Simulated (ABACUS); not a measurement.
Band-structure run of SnSe$_{2}$ (part 1 of 2)

- system: SnSe$_{2}$ (P-3m1, 3 atoms in the cell)
- method: Kohn-Sham DFT of a periodic cell, LDA, PseudoDojo NC SR 0.4.1 LDA standard, no spin polarisation (ABACUS 3.10.1)

The structure derives from an entry of the Crystallography Open Database. It belongs to a series of runs on one base structure; here: bands on the converged density.

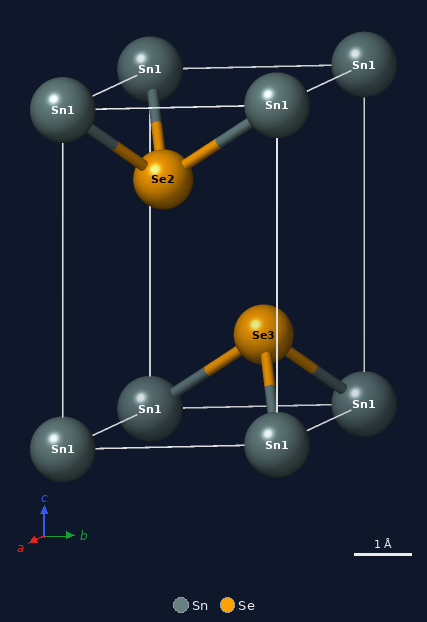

*The input geometry (ball-and-stick view of the cell of the calculation, seen slightly off an axis; atoms are numbered from 1 in the order of the input).*

Near neighbours in the crystal (not all of them lie inside the picture): Sn has 6 Se at 2.68 Å; Se has 3 Sn at 2.68 Å.

### Input file
```
INPUT_PARAMETERS
suffix              SnSe2
calculation         nscf
basis_type          pw
pseudo_dir          ./
symmetry            -1
dft_functional      pz
ecutwfc             87.0
pseudo_rcut         10
nspin               1
nbands              34
ks_solver           dav
smearing_method     fd
smearing_sigma      0.00367493
scf_thr             1e-08
scf_nmax            100
mixing_type         broyden
mixing_beta         0.7
init_chg            file
pw_diag_thr         1e-07
out_band            1
kpar                4
```

### File STRU
```
ATOMIC_SPECIES
Sn 118.7100 Sn.upf
Se 78.9710 Se.upf

LATTICE_CONSTANT
1.8897261246

LATTICE_VECTORS
3.8110000000 0.0000000000 0.0000000000
-1.9055000000 3.3004228138 0.0000000000
0.0000000000 0.0000000000 6.1360000000

ATOMIC_POSITIONS
Direct

Sn
0.0
1
0.0000000000 0.0000000000 0.0000000000 1 1 1

Se
0.0
2
0.6666666667 0.3333333333 0.7510000000 1 1 1
0.3333333333 0.6666666667 0.2490000000 1 1 1
```

### File KPT
```
K_POINTS
12
Line
0.00000000 0.00000000 0.00000000 10 // G
0.50000000 0.00000000 0.00000000 10 // M
0.33333333 0.33333333 0.00000000 10 // K
0.00000000 0.00000000 0.00000000 10 // G
0.00000000 0.00000000 0.50000000 10 // A
0.50000000 0.00000000 0.50000000 10 // L
0.33333333 0.33333333 0.50000000 10 // H
0.00000000 0.00000000 0.50000000 1 // A
0.50000000 0.00000000 0.50000000 10 // L
0.50000000 0.00000000 0.00000000 1 // M
0.33333333 0.33333333 0.00000000 10 // K
0.33333333 0.33333333 0.50000000 1 // H
```

Launch command:
```bash
OMP_NUM_THREADS=1 mpirun -np 4 abacus > log
```

### What the program printed
```
ABACUS v3.10.1

               Atomic-orbital Based Ab-initio Computation at UStc

 ------------------------------------------------------------------------------------

 READING GENERAL INFORMATION
                           global_out_dir = OUT.SnSe2/
                           global_in_card = INPUT
                               pseudo_dir = ./
                              orbital_dir =
                                    DSIZE = 4
                                    GSIZE = 1

 READING UNITCELL INFORMATION
                                    ntype = 2
                  lattice constant (Bohr) = 1.88973
              lattice constant (Angstrom) = 1

 READING ATOM TYPE 1
                               atom label = Sn
                      L=0, number of zeta = 1
                      L=1, number of zeta = 1
                      L=2, number of zeta = 1
             number of atom for this type = 1

 READING ATOM TYPE 2
                               atom label = Se
                      L=0, number of zeta = 1
                      L=1, number of zeta = 1
                      L=2, number of zeta = 1
             number of atom for this type = 2

                        TOTAL ATOM NUMBER = 3
DIRECT COORDINATES
    atom                   x                   y                   z     mag                  vx                  vy                  vz
taud_Sn1            0.0000000000        0.0000000000        0.0000000000  0.0000        0.0000000000        0.0000000000        0.0000000000
taud_Se1            0.6666666667        0.3333333333        0.7510000000  0.0000        0.0000000000        0.0000000000        0.0000000000
taud_Se2            0.3333333333        0.6666666667        0.2490000000  0.0000        0.0000000000        0.0000000000        0.0000000000

                          Volume (Bohr^3) = 520.823
                             Volume (A^3) = 77.178

 Lattice vectors: (Cartesian coordinate: in unit of a_0)
               +3.811                  +0                  +0
              -1.9055            +3.30042                  +0
                   +0                  +0              +6.136
 Reciprocal vectors: (Cartesian coordinate: in unit of 2 pi/a_0)
            +0.262398           +0.151496                  -0
                   -0           +0.302991                  -0
                   +0                  -0           +0.162973
 The esolver type has been set to : ksdft_pw

                PAO radial cut off (Bohr) = 10

 Read in pseudopotential file is Sn.upf
                     pseudopotential type = NC
          exchange-correlation functional = SLAPWNOGXNOGC
                 nonlocal core correction = 1
                        valence electrons = 14
                                     lmax = 2
                           number of zeta = 3
                     number of projectors = 6
                           L of projector = 0
                           L of projector = 0
                           L of projector = 1
                           L of projector = 1
                           L of projector = 2
                           L of projector = 2
 XC functional updated to : pz
          exchange-correlation functional = PZ
                PAO radial cut off (Bohr) = 10

 Read in pseudopotential file is Se.upf
                     pseudopotential type = NC
          exchange-correlation functional = SLAPWNOGXNOGC
                 nonlocal core correction = 1
                        valence electrons = 16
                                     lmax = 2
                           number of zeta = 3
                     number of projectors = 6
                           L of projector = 0
                           L of projector = 0
                           L of projector = 1
                           L of projector = 1
                           L of projector = 2
                           L of projector = 2
 XC functional updated to : pz
          exchange-correlation functional = PZ
     initial pseudo atomic orbital number = 27

 SETUP THE ELECTRONS NUMBER
            electron number of element Sn = 14
      total electron number of element Sn = 14
            electron number of element Se = 16
      total electron number of element Se = 32
            AUTOSET number of electrons:  = 46
                           occupied bands = 23
                                   NBANDS = 34
                                   NLOCAL = 27

%%%%%%%%%%%%%%%%%%%%%%%%%%%%%%%%%%%%%%%%%%%%%%%%%%%%%%%%%%%%%%%%%%%%%%%%%%%%%%%%%%%%%%%%%%%%%%%%%%%%%%%%%%
 Warning: the number of valence electrons in pseudopotential > 4 for Sn: [Kr] 4d10 5s2 5p2
 Warning: the number of valence electrons in pseudopotential > 6 for Se: [Ar] 3d10 4s2 4p4
 Pseudopotentials with additional electrons can yield (more) accurate outcomes, but may be less efficient.
 If you're confident that your chosen pseudopotential is appropriate, you can safely ignore this warning.
%%%%%%%%%%%%%%%%%%%%%%%%%%%%%%%%%%%%%%%%%%%%%%%%%%%%%%%%%%%%%%%%%%%%%%%%%%%%%%%%%%%%%%%%%%%%%%%%%%%%%%%%%%

 SETUP THE PLANE WAVE BASIS
 energy cutoff for charge/potential (unit:Ry) = 348
            fft grid for charge/potential = [ 45, 45, 72 ]
                        fft grid division = [ 1, 1, 1 ]
        big fft grid for charge/potential = [ 45, 45, 72 ]
                                     nbxx = 145800
                                     nrxx = 145800

 SETUP PLANE WAVES FOR CHARGE/POTENTIAL
                    number of plane waves = 57117
                         number of sticks = 1237

 PARALLEL PW FOR CHARGE/POTENTIAL
     PROC   COLUMNS(POT)             PW
        1           1237          57117
 --------------- sum -------------------
        1           1237          57117
                            number of |g| = 2598
                                  max |g| = 31.4576
                                  min |g| = 0

----------- Double Check Mixing Parameters Begin ------------
mixing_type: broyden
mixing_beta: 0.7
mixing_gg0: 1
mixing_gg0_min: 0.1
mixing_ndim: 8
----------- Double Check Mixing Parameters End ------------

 SETUP K-POINTS
                                    nspin = 1
                                   nkstot = 93
K-POINTS DIRECT COORDINATES
 KPOINTS    DIRECT_X    DIRECT_Y    DIRECT_Z  WEIGHT
       1  0.00000000  0.00000000  0.00000000  1.0000
       2  0.05000000  0.00000000  0.00000000  1.0000
       3  0.10000000  0.00000000  0.00000000  1.0000
       4  0.15000000  0.00000000  0.00000000  1.0000
       5  0.20000000  0.00000000  0.00000000  1.0000
       6  0.25000000  0.00000000  0.00000000  1.0000
       7  0.30000000  0.00000000  0.00000000  1.0000
       8  0.35000000  0.00000000  0.00000000  1.0000
       9  0.40000000  0.00000000  0.00000000  1.0000
      10  0.45000000  0.00000000  0.00000000  1.0000
      11  0.50000000  0.00000000  0.00000000  1.0000
      12  0.48333333  0.03333333  0.00000000  1.0000
      13  0.46666667  0.06666667  0.00000000  1.0000
      14  0.45000000  0.10000000  0.00000000  1.0000
      15  0.43333333  0.13333333  0.00000000  1.0000
      16  0.41666666  0.16666666  0.00000000  1.0000
      17  0.40000000  0.20000000  0.00000000  1.0000
      18  0.38333333  0.23333333  0.00000000  1.0000
      19  0.36666666  0.26666666  0.00000000  1.0000
      20  0.35000000  0.30000000  0.00000000  1.0000
      21  0.33333333  0.33333333  0.00000000  1.0000
      22  0.30000000  0.30000000  0.00000000  1.0000
      23  0.26666666  0.26666666  0.00000000  1.0000
      24  0.23333333  0.23333333  0.00000000  1.0000
      25  0.20000000  0.20000000  0.00000000  1.0000
      26  0.16666666  0.16666666  0.00000000  1.0000
      27  0.13333333  0.13333333  0.00000000  1.0000
      28  0.10000000  0.10000000  0.00000000  1.0000
      29  0.06666667  0.06666667  0.00000000  1.0000
      30  0.03333333  0.03333333  0.00000000  1.0000
[... 63 further k points ...]

           k-point number in this process = 24
       minimum distributed K point number = 23

[... K-POINTS CARTESIAN COORDINATES: 24 rows ...]

[... K-POINTS DIRECT COORDINATES: 24 rows ...]

 SETUP PLANE WAVES FOR WAVE FUNCTIONS
     energy cutoff for wavefunc (unit:Ry) = 87
              fft grid for wave functions = [ 45, 45, 72 ]
                    number of plane waves = 8593
                         number of sticks = 349

 PARALLEL PW FOR WAVE FUNCTIONS
     PROC   COLUMNS(POT)             PW
        1            349           8593
 --------------- sum -------------------
        1            349           8593

 SETUP NONLOCAL PSEUDOPOTENTIALS IN PLANE WAVE BASIS
 Sn non-local projectors:
 projector 1 L=0
 projector 2 L=0
 projector 3 L=1
 projector 4 L=1
 projector 5 L=2
 projector 6 L=2
 Se non-local projectors:
 projector 1 L=0
 projector 2 L=0
 projector 3 L=1
 projector 4 L=1
 projector 5 L=2
 projector 6 L=2
      TOTAL NUMBER OF NONLOCAL PROJECTORS = 54

 Init Non-Local PseudoPotential table :
 Init Non-Local-Pseudopotential done.

                                     npwx = 7158

 Make real space PAO into reciprocal space.
       max mesh points in Pseudopotential = 1001
     dq(describe PAO in reciprocal space) = 0.01
                                    max q = 1124

 number of pseudo atomic orbitals for Sn is 3
WARNING: norm of atomic wavefunction # 2 of atomic type Sn is 0.999999, renormalized
WARNING: norm of atomic wavefunction # 3 of atomic type Sn is 0.999694, renormalized

 number of pseudo atomic orbitals for Se is 3
WARNING: norm of atomic wavefunction # 3 of atomic type Se is 0.999992, renormalized

 -------------------------------------------
 NONSELF-CONSISTENT
 -------------------------------------------
                                 init_chg = file
 try to read charge from file
 Read in the charge density: OUT.SnSe2//SnSe2-CHARGE-DENSITY.restart

 PW ALGORITHM --------------- ION=   1  ELEC=   1--------------------------------

 k(1/93) Iter steps (avg)=10 threshold=1e-07

 k(2/93) Iter steps (avg)=12 threshold=1e-07
 k(3/93) Iter steps (avg)=14 threshold=1e-07
 k(4/93) Iter steps (avg)=12 threshold=1e-07
 k(5/93) Iter steps (avg)=10 threshold=1e-07
 k(6/93) Iter steps (avg)=13 threshold=1e-07
 k(7/93) Iter steps (avg)=13 threshold=1e-07
 k(8/93) Iter steps (avg)=14 threshold=1e-07
 k(9/93) Iter steps (avg)=23 threshold=1e-07
 k(10/93) Iter steps (avg)=16 threshold=1e-07
 k(11/93) Iter steps (avg)=47 threshold=1e-07

 k(12/93) Iter steps (avg)=41 threshold=1e-07
 k(13/93) Iter steps (avg)=24 threshold=1e-07
 k(14/93) Iter steps (avg)=16 threshold=1e-07
 k(15/93) Iter steps (avg)=14 threshold=1e-07
 k(16/93) Iter steps (avg)=19 threshold=1e-07
 k(17/93) Iter steps (avg)=13 threshold=1e-07
 k(18/93) Iter steps (avg)=17 threshold=1e-07
 k(19/93) Iter steps (avg)=16 threshold=1e-07
 k(20/93) Iter steps (avg)=16 threshold=1e-07
 k(21/93) Iter steps (avg)=13 threshold=1e-07
 k(22/93) Iter steps (avg)=13 threshold=1e-07
 k(23/93) Iter steps (avg)=10 threshold=1e-07
 k(24/93) Iter steps (avg)=16 threshold=1e-07
[... levels at 24 k points of this process ...]
```

The ABACUS run behind this: 3 atoms in its input, one SCF iteration, on 4 MPI ranks of Intel Xeon Platinum 8259CL (Skylake/Cascade Lake).
